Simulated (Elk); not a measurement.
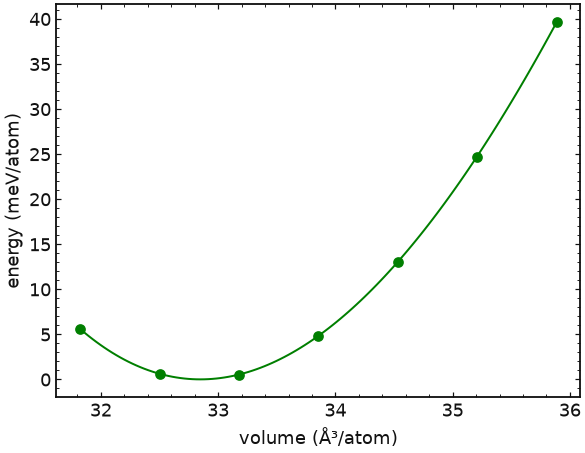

Caption: Energy against volume for BiTe, space group Fm-3m (No. 225).

A third-order Birch–Murnaghan fit gives V0 = 32.85 Å³/atom, B0 = 52.9 GPa and B′ = 4.4. The energy is 5.58 meV/atom at volume 31.82 Å³/atom and 39.63 meV/atom at 35.89 Å³/atom; the lowest computed point is at volume 33.18 Å³/atom (0.51 meV/atom), in a single well.

Computed with Elk 11.2.3 (patched build): all-electron LAPW DFT, no spin polarisation; energies at scaled volumes of the given cell, shape and fractions fixed, counted from the fit's minimum, third-order Birch-Murnaghan fit. Level: PBEsol.

k mesh 7×7×7; occupations Fermi–Dirac; smearing width 0.05 eV; potentials APW+lo converged; program settings rgkmax 10.

Cell as given: a = 4.575 Å, b = 4.575 Å, c = 4.575 Å, α = 60.00°, β = 60.00°, γ = 60.00°; 2 atoms.

Note: spin-orbit coupling left out, heavy elements.

Cost: the PBEsol single point behind this (2 atoms in its input) took 4.4 min on 2 threads of Arm Neoverse V2. Launch command: `OMP_NUM_THREADS=2 elk`. The host was shared with other jobs, which can slow a run.
